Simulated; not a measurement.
EuMnSbF: geometry relaxation (part 1 of 3)

System: EuMnSbF (P1, 16 atoms in the cell).
Method: DFT PBEsol+U, scalar-relativistic, plane waves, PAW, Ueff = 6 eV on Eu f; Ueff = 7 eV on Mn d, spin-polarised.

The structure derives from an entry of the Crystallography Open Database. It belongs to a series of runs on one base structure; here: the perfect supercell shaken and relaxed. Figures and captions count atoms from 1; the log counts them from 0 in places.

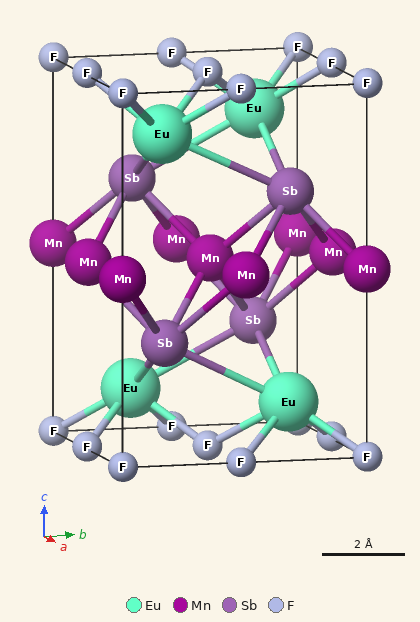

Figure 1. The structure as given in the input (ball-and-stick view of the cell of the calculation, seen slightly off an axis). An atom can appear more than once, as a periodic image.

Results in brief:

```json
{"quantity": "outcome", "value": "converged"}
{"quantity": "space group (tolerance 0.01 Å)", "value": "P1 (1) → P4/nmm (129)"}
{"quantity": "electrons treated", "value": "216"}
{"quantity": "free energy", "value": "−78973.1658 eV"}
{"quantity": "Fermi energy", "value": "11.123 eV"}
{"quantity": "gap on the k-point mesh", "value": "1.12 eV"}
{"quantity": "net moment of the cell", "value": "48.00 μB"}
{"quantity": "integrated absolute moment", "value": "48.58 μB"}
{"quantity": "final volume", "value": "362.44 Å³"}
{"quantity": "largest force (length of the vector) at the end", "value": "0.013 eV/Å"}
{"quantity": "final cell", "value": "a = 6.247 Å, b = 6.247 Å, c = 9.287 Å, α = 90.00°, β = 90.00°, γ = 90.00°"}
{"quantity": "hardware", "value": "8 threads of Intel Xeon @ 2.50GHz (Skylake/Cascade Lake), 32 GiB of memory available, shared host"}
{"quantity": "wall time", "value": "51 s (CPU time 6 min)"}
{"quantity": "peak memory", "value": "2.4 GiB"}
```

Notes:

The electronic state found may not be the lowest one. DFT+U on an f shell has many self-consistent states, and spin–orbit coupling is left out here.

The input:
```yaml
crystal:
  lattice:
    - [-4.4174405692, 4.4174405692, 0.0]
    - [-4.4174405692, -4.4174405692, 0.0]
    - [0.0, 0.0, 9.2868687897]
  atoms:
    - { symbol: Eu, position: [0.7485120488, 0.7507174649, 0.1315262848], spin: 7.44 }
    - { symbol: Eu, position: [0.2535562107, 0.2451887046, 0.1342852464], spin: 7.44 }
    - { symbol: Eu, position: [0.2584628084, 0.7506499715, 0.8691525888], spin: 7.44 }
    - { symbol: Eu, position: [0.7447251844, 0.2353246431, 0.8618332207], spin: 7.44 }
    - { symbol: Mn, position: [0.500461822, 0.5008287549, 0.4991502982], spin: 5.13 }
    - { symbol: Mn, position: [-0.0004114568, 0.0002355988, 0.5039749357], spin: 5.13 }
    - { symbol: Mn, position: [0.496481485, 0.0035659259, 0.501087194], spin: 5.13 }
    - { symbol: Mn, position: [0.0097270157, 0.5022395547, 0.5027390379], spin: 5.13 }
    - { symbol: Sb, position: [0.7510620242, 0.2431328703, 0.3021403156] }
    - { symbol: Sb, position: [0.252374539, 0.7463289203, 0.3017808153] }
    - { symbol: Sb, position: [0.2503880756, 0.2522216052, 0.6958104048] }
    - { symbol: Sb, position: [0.746985179, 0.7587658392, 0.6947233428] }
    - { symbol: F, position: [0.4997604534, -0.0021685595, 0.0080138493] }
    - { symbol: F, position: [-0.0098863841, 0.4882475355, -5.73368e-05] }
    - { symbol: F, position: [0.4909373685, 0.4929790012, -0.0031655088] }
    - { symbol: F, position: [-0.0063847853, 0.0040534556, 0.0010515439] }
basis:
  ecutwfc: 420
  xc_grid: 2
kpoints:
  mp_grid: { grid: [2, 2, 2], shift: [0.5, 0.5, 0.5] }
hamiltonian:
  xc: pbesol
  hubbard:
    sites:
      - { species: Eu, l: f, u_eff: 6.0 }
      - { species: Mn, l: d, u_eff: 7.0 }
scf:
  occupations: { method: gaussian, width: 0.02 }
  lower_state_search: "off"
output:
  forces: true
  stress: false
  eigenvalues: true
  populations: true
  hubbard: { sites: [{ species: Eu, l: f }] }
magnetization:
  spin_polarized: true
relax:
  adjacent_minimum: "off"
  f_tol: 0.03
  max_steps: 25
```

Launched with:
```bash
dft run input.yaml --threads 8 --pin off --max-ram 14336MiB --backend cpu --events-out ev --progress --plain --runs-dir out
```

Log:
```
Eu: projections on atomic orbitals take those of the free atom [Kr 4d10] 4f7 5s2 5p6 5d0 6s2, of charge +0.00 (hamiltonian.pseudopotentials.projection_atoms); the dataset's partial waves leave at most 1.0e-3 of an orbital's norm unspanned inside its sphere
Mn: projections on atomic orbitals take those of the free atom [Ne] 3s2 3p6 3d5 4s2, of charge +0.00 (hamiltonian.pseudopotentials.projection_atoms); the dataset's partial waves leave at most 9.0e-7 of an orbital's norm unspanned inside its sphere
Sb: projections on atomic orbitals take those of the free atom [Kr] 4d10 5s2 5p3, of charge +0.00 (hamiltonian.pseudopotentials.projection_atoms); the dataset's partial waves leave at most 3.6e-6 of an orbital's norm unspanned inside its sphere
F: projections on atomic orbitals take those of the free atom [He] 2s2 2p5, of charge +0.00 (hamiltonian.pseudopotentials.projection_atoms); the dataset's partial waves leave at most 1.6e-8 of an orbital's norm unspanned inside its sphere
Engine: dft, x86_64-unknown-linux-gnu
Pseudopotentials: kind: paw
Pseudopotential: Eu, paw, valence charge 17, recommended cutoff 420 eV (normal), Eu.paw
Pseudopotential: Mn, paw, valence charge 15, recommended cutoff 420 eV (normal), Mn.paw
Pseudopotential: Sb, paw, valence charge 15, recommended cutoff 420 eV (normal), Sb.paw
Pseudopotential: F, paw, valence charge 7, recommended cutoff 420 eV (normal), F.paw
Functional definition: PBEsol
  exchange = pbesol_x
  correlation = pbesol_c
Crystal: 16 atoms, lattice volume = 362.444 Å³
Basis set: ecut = 420 eV, 7107 PW (Γ), exchange–correlation on 90×90×128 points (8 copies of the dense FFT grid, shifted against one another)
Bands: 160, of which v1, the nominal top of the filled ones, is band 108 counted from 1 (107 counted from 0)
Symmetry: 1 space group operations
Space group: P1 (ITA 1), of the structure as read, at distance tolerance 7.1e-5 Å
Magnetic group: BNS 1.1 (UNI 1), of the structure as read, at distance tolerance 7.1e-5 Å
k-points: 4 of 8 (time reversal used)
Non-local potential: Eu, projectors of the file, l = 0: 3, l = 1: 2, l = 2: 2, l = 3: 3
Non-local potential: Mn, projectors of the file, l = 0: 3, l = 1: 2, l = 2: 3, l = 3: 1
Non-local potential: Sb, projectors of the file, l = 0: 2, l = 1: 2, l = 2: 2, l = 3: 2
Non-local potential: F, projectors of the file, l = 0: 2, l = 1: 2, l = 2: 1
PAW form: soft (Blöchl's): semilocal exchange-correlation on the pseudo side does not see the compensation charge
PAW frozen core: Eu, regenerated for the run's functional, and the local potential with it (the file was generated under x = pbe(κ = 0.804, μ = 0.2195149727645171), c = pbe(β = 0.06672455060314922))
PAW frozen core: Mn, regenerated for the run's functional, and the local potential with it (the file was generated under x = pbe(κ = 0.804, μ = 0.2195149727645171), c = pbe(β = 0.06672455060314922))
PAW frozen core: Sb, regenerated for the run's functional, and the local potential with it (the file was generated under x = pbe(κ = 0.804, μ = 0.2195149727645171), c = pbe(β = 0.06672455060314922))
PAW frozen core: F, regenerated for the run's functional, and the local potential with it (the file was generated under x = pbe(κ = 0.804, μ = 0.2195149727645171), c = pbe(β = 0.06672455060314922))
PAW one-centre angular grid: Eu, 590 points (default); XC on 64 Gauss nodes
PAW one-centre angular grid: Mn, 590 points (default); XC on 64 Gauss nodes
PAW one-centre angular grid: Sb, 590 points (default); XC on 64 Gauss nodes
PAW one-centre angular grid: F, 110 points (default); XC on 64 Gauss nodes
Initial density: superposition of atomic densities (chi_scale 0.1, normalization cell, long waves kept whole (reshape's long-wave potential 6.32 eV rms))
Starting moments: Σ|m| = 50.28 μB on 8 of 16 sites
Initial wavefunctions: pseudopotential atomic-orbital guess
Functional: x = pbesol(κ = 0.804, μ = 0.12345679012345678), c = pbesol(β = 0.046)
SCF iter   1: F=—  HF=-79507.318569 eV  |F-HF|=—  |Δ(HF+E_count)|=         —  Δρ=5.27e-1 (↑4.86e-1 ↓5.27e-1)  dr2=1.06e4  dr2_m=1.94e2  M=4.000 μB ∫|m|=5.761 μB  β_m=0.30  ethr=3.10e-3  ⟨swp⟩=15.2  Hψ=8831  notcnv=0  defer=50
preconditioner: auto → Resta (q_TF=auto, 2.503 Å⁻¹)  ε∞=3.2  [insulator: Δε(μ)=0.037 eV  Ē_g=15.236 eV  σ=0.020 eV  W_gap=0.81  n_scr=106 (ndim 8)  ℏωp=22.7 eV  f_vac=0.000  D(μ)=19.20/eV (n_scr^D=188)  ε∞_Penn≈3.2]
spin=Collinear: Resta preconditioning applied to the charge; magnetization (m = ρ↑ − ρ↓) channel mixes plain (no charge-response kernel on spin).
SCF iter   2: F=—  HF=-80172.539170 eV  |F-HF|=—  |Δ(HF+E_count)|=    6.65e2  Δρ=6.62e-1 (↑5.68e-1 ↓6.62e-1)  dr2=9.56e3  dr2_m=1.18e2  M=13.730 μB ∫|m|=14.242 μB  β_m=0.30  ethr=3.10e-3  ⟨swp⟩=16.8  Hψ=14322  notcnv=0  defer=194
SCF iter   3: F=—  HF=-78965.845570 eV  |F-HF|=—  |Δ(HF+E_count)|=    1.21e3  Δρ=2.73e-1 (↑2.65e-1 ↓2.73e-1)  dr2=1.43e2  dr2_m=2.10e2  M=48.000 μB ∫|m|=48.250 μB  β_m=1.00  ethr=3.10e-3  ⟨swp⟩=15.9  Hψ=12366  notcnv=0  defer=252
SCF iter   4: F=—  HF=-78917.482454 eV  |F-HF|=—  |Δ(HF+E_count)|=    4.84e1  Δρ=7.36e-2 (↑7.36e-2 ↓6.11e-2)  dr2=4.16e1  dr2_m=6.90e0  M=48.000 μB ∫|m|=48.893 μB  β_m=1.00  ethr=3.10e-3  ⟨swp⟩=16.2  Hψ=8604  notcnv=0  defer=232
SCF iter   5: F=—  HF=-78933.331658 eV  |F-HF|=—  |Δ(HF+E_count)|=    1.58e1  Δρ=4.18e-2 (↑4.18e-2 ↓1.49e-2)  dr2=7.73e0  dr2_m=1.44e0  M=48.000 μB ∫|m|=48.708 μB  β_m=0.30  ethr=3.10e-3  ⟨swp⟩=10.0  Hψ=6299  notcnv=0  defer=325
Mixer restart at iter 5: flushing history
spin-set hold released at iteration 5 (site moments contracting): the magnetisation degrees of freedom join the quasi-Newton model from the next iteration; the mixer history was flushed
SCF iter   6: F=—  HF=-78952.494239 eV  |F-HF|=—  |Δ(HF+E_count)|=    1.92e1  Δρ=2.35e-2 (↑2.35e-2 ↓1.25e-2)  dr2=2.64e0  dr2_m=4.75e-1  M=48.000 μB ∫|m|=48.608 μB  β_m=0.57  ethr=3.10e-3  ⟨swp⟩=8.8  Hψ=5378  notcnv=0  defer=278
SCF iter   7: F=—  HF=-78972.831929 eV  |F-HF|=—  |Δ(HF+E_count)|=    2.03e1  Δρ=7.00e-3 (↑4.10e-3 ↓7.00e-3)  dr2=4.07e-1  dr2_m=2.65e-2  M=48.000 μB ∫|m|=48.583 μB  β_m=0.56  ethr=1.22e-3  ⟨swp⟩=11.1  Hψ=5906  notcnv=0  defer=224
SCF iter   8: F=—  HF=-78973.025238 eV  |F-HF|=—  |Δ(HF+E_count)|=   1.93e-1  Δρ=4.28e-3 (↑4.28e-3 ↓2.66e-3)  dr2=2.72e-2  dr2_m=3.61e-2  M=48.000 μB ∫|m|=48.556 μB  β_m=0.74  ethr=1.88e-4  ⟨swp⟩=7.5  Hψ=3310  notcnv=0  defer=242
SCF iter   9: F=—  HF=-78973.044017 eV  |F-HF|=—  |Δ(HF+E_count)|=   1.88e-2  Δρ=8.08e-4 (↑5.65e-4 ↓8.08e-4)  dr2=3.61e-3  dr2_m=8.93e-4  M=48.000 μB ∫|m|=48.568 μB  β_m=0.79  ethr=1.26e-5  ⟨swp⟩=5.5  Hψ=3085  notcnv=0  defer=249
SCF iter  10: F=—  HF=-78973.044993 eV  |F-HF|=—  |Δ(HF+E_count)|=   9.75e-4  Δρ=2.36e-4 (↑2.36e-4 ↓1.91e-4)  dr2=3.88e-4  dr2_m=2.47e-5  M=48.000 μB ∫|m|=48.570 μB  β_m=0.70  ethr=1.67e-6  ⟨swp⟩=5.0  Hψ=2668  notcnv=0  defer=197
SCF iter  11: F=—  HF=-78973.044965 eV  |F-HF|=—  |Δ(HF+E_count)|=   2.81e-5  Δρ=7.34e-5 (↑7.06e-5 ↓7.34e-5)  dr2=6.15e-5  dr2_m=3.04e-6  M=48.000 μB ∫|m|=48.571 μB  β_m=0.79  ethr=1.80e-7  ⟨swp⟩=3.8  Hψ=2320  notcnv=0  defer=189
SCF iter  12: F=-78973.044990 eV  HF=-78973.044997 eV  |F-HF|=6.86e-6  |Δ(HF+E_count)|=   3.21e-5  Δρ=4.42e-5 (↑4.42e-5 ↓2.37e-5)  dr2=1.29e-5  dr2_m=1.15e-6  M=48.000 μB ∫|m|=48.572 μB  ethr=1.04e-8  ⟨swp⟩=19.9  Hψ=10731  notcnv=0
SCF 1 converged in 12 iterations: F = -78973.044990 eV  dr2 = 1.29e-5
  greatest PAW one-centre occupation: 1.003 electrons in one spin orbital (limit 2), on the Mn atom at site 5 (counted from 0), in its partial waves of l = 1
relax step   1: F+E_penalty+E_count = -78973.04498989 eV  Δ(F+E_penalty+E_count) = +0.000e0 eV  max|allowed force component| = 3.975e-1 eV/Å  Δτ_max = 0.0000 Å  (12 SCF iters, dr2 threshold 2.25e-5 eV, accepted)
Initial density: handed on by an earlier stage of this run
Starting moments: Σ|m| = 50.28 μB on 8 of 16 sites; this step starts from the density that it was given
Initial wavefunctions: those handed on with the density
iter 1 solved again at ethr=6.72e-4 eV; its pass at ethr=3.10e-3 eV (dr2=1.45e0 eV) is discarded
SCF iter   1: F=—  HF=-78966.229445 eV  |F-HF|=—  |Δ(HF+E_count)|=         —  Δρ=6.68e-2 (↑6.68e-2 ↓5.12e-2)  dr2=1.46e0  dr2_m=1.14e1  M=48.000 μB ∫|m|=48.556 μB  β_m=0.30  ethr=6.72e-4  ⟨swp⟩=1.0  Hψ=5562  notcnv=0  defer=172
preconditioner: auto → Resta (q_TF=auto, 2.503 Å⁻¹)  ε∞=4.2  [insulator: Δε(μ)=0.968 eV  Ē_g=12.309 eV  σ=0.020 eV  W_gap=1.00  n_scr=106 (ndim 8)  ℏωp=22.1 eV  f_vac=0.002  D(μ)=0.00/eV (n_scr^D=0)  ε∞_Penn≈4.2]
spin=Collinear: Resta preconditioning applied to the charge; magnetization (m = ρ↑ − ρ↓) channel mixes plain (no charge-response kernel on spin).
SCF iter   2: F=—  HF=-78969.675012 eV  |F-HF|=—  |Δ(HF+E_count)|=    3.45e0  Δρ=4.76e-2 (↑4.76e-2 ↓3.76e-2)  dr2=5.29e-1  dr2_m=5.95e0  M=48.000 μB ∫|m|=48.560 μB  β_m=0.65  ethr=6.72e-4  ⟨swp⟩=2.6  Hψ=2400  notcnv=0  defer=172
SCF iter   3: F=—  HF=-78973.085981 eV  |F-HF|=—  |Δ(HF+E_count)|=    3.41e0  Δρ=2.84e-3 (↑2.84e-3 ↓2.20e-3)  dr2=3.48e-2  dr2_m=1.07e-2  M=48.000 μB ∫|m|=48.558 μB  β_m=0.64  ethr=2.45e-4  ⟨swp⟩=4.5  Hψ=3541  notcnv=0  defer=172
SCF iter   4: F=—  HF=-78973.077729 eV  |F-HF|=—  |Δ(HF+E_count)|=   8.25e-3  Δρ=8.96e-4 (↑8.96e-4 ↓7.40e-4)  dr2=3.92e-3  dr2_m=1.03e-3  M=48.000 μB ∫|m|=48.563 μB  β_m=0.59  ethr=1.61e-5  ⟨swp⟩=2.5  Hψ=2534  notcnv=0  defer=176
SCF iter   5: F=—  HF=-78973.076233 eV  |F-HF|=—  |Δ(HF+E_count)|=   1.50e-3  Δρ=2.91e-4 (↑2.55e-4 ↓2.91e-4)  dr2=4.59e-4  dr2_m=1.18e-4  M=48.000 μB ∫|m|=48.562 μB  β_m=0.76  ethr=1.81e-6  ⟨swp⟩=2.0  Hψ=2243  notcnv=0  defer=176
SCF iter   6: F=—  HF=-78973.076246 eV  |F-HF|=—  |Δ(HF+E_count)|=   1.38e-5  Δρ=1.22e-4 (↑1.22e-4 ↓8.12e-5)  dr2=1.02e-4  dr2_m=9.39e-6  M=48.000 μB ∫|m|=48.562 μB  β_m=0.66  ethr=2.12e-7  ⟨swp⟩=2.0  Hψ=2079  notcnv=0  defer=176
SCF iter   7: F=—  HF=-78973.076219 eV  |F-HF|=—  |Δ(HF+E_count)|=   2.76e-5  Δρ=2.35e-5 (↑2.31e-5 ↓2.35e-5)  dr2=1.16e-5  dr2_m=1.79e-7  M=48.000 μB ∫|m|=48.562 μB  β_m=0.83  ethr=4.73e-8  ⟨swp⟩=2.0  Hψ=1920  notcnv=0  defer=176
SCF iter   8: F=-78973.076219 eV  HF=-78973.076220 eV  |F-HF|=1.35e-6  |Δ(HF+E_count)|=   1.30e-6  Δρ=1.36e-5 (↑1.36e-5 ↓1.11e-5)  dr2=2.09e-6  dr2_m=4.22e-8  M=48.000 μB ∫|m|=48.562 μB  ethr=4.57e-9  ⟨swp⟩=12.8  Hψ=6120  notcnv=0
SCF 2 converged in 8 iterations: F = -78973.076219 eV  dr2 = 2.09e-6
  greatest PAW one-centre occupation: 1.003 electrons in one spin orbital (limit 2), on the Mn atom at site 7 (counted from 0), in its partial waves of l = 1
relax step   2: F+E_penalty+E_count = -78973.07621881 eV  Δ(F+E_penalty+E_count) = -3.123e-2 eV  max|allowed force component| = 4.820e-1 eV/Å  Δτ_max = 0.1940 Å  (8 SCF iters, dr2 threshold 9.88e-6 eV, accepted)
```
